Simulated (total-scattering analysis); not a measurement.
# Aqueous MgI₂ at different concentrations

The plot shows three simulated samples of aqueous MgI₂ at 300 K that differ in molality. The method: classical molecular dynamics, divalent ions of Li, Roberts, Chakravorty and Merz (J. Chem. Theory Comput. 9, 2733 (2013)); Joung-Cheatham ions (J. Phys. Chem. B 112, 9020 (2008)); SPC/E water (Berendsen, Grigera and Straatsma, J. Phys. Chem. 91, 6269 (1987)). Each curve is an average over some 12 ps.

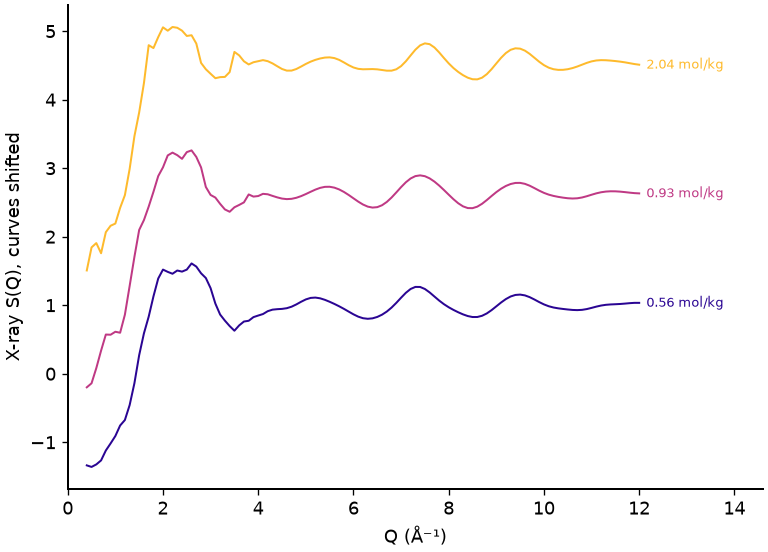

| molality (mol/kg) | density (g/cm³) | highest peak of S(Q) (Å⁻¹) | S there |
| --- | --- | --- | --- |
| 0.56 | 1.11 | 2.62 | 1.61 |
| 0.93 | 1.17 | 2.56 | 1.64 |
| 2.04 | 1.36 | 2.21 | 1.52 |

The density rises by 23 % from 0.56 mol/kg to 2.04 mol/kg. The highest peak of S(Q) isn't the same one in all samples: its place ranges from 2.2 to 2.6 Å⁻¹. S(Q) may fall below zero in this (Faber–Ziman) form, because a smooth part from the difference between the atoms, ⟨f²⟩ − ⟨f⟩², is taken off first.

Measured cost of this study's runs, whether or not they are used above (LAMMPS), all on 1 thread of Arm Neoverse V2, shared host:

| run | formula | atoms | wall time |
| --- | --- | --- | --- |
| dynamics of 21800 steps in all | MgH200I2O100 | 909 | 70 s |
| dynamics of 21800 steps in all | MgH120I2O60 | 915 | 69 s |
| dynamics of 21792 steps in all | Mg11H600I22O300 | 933 | 68 s |
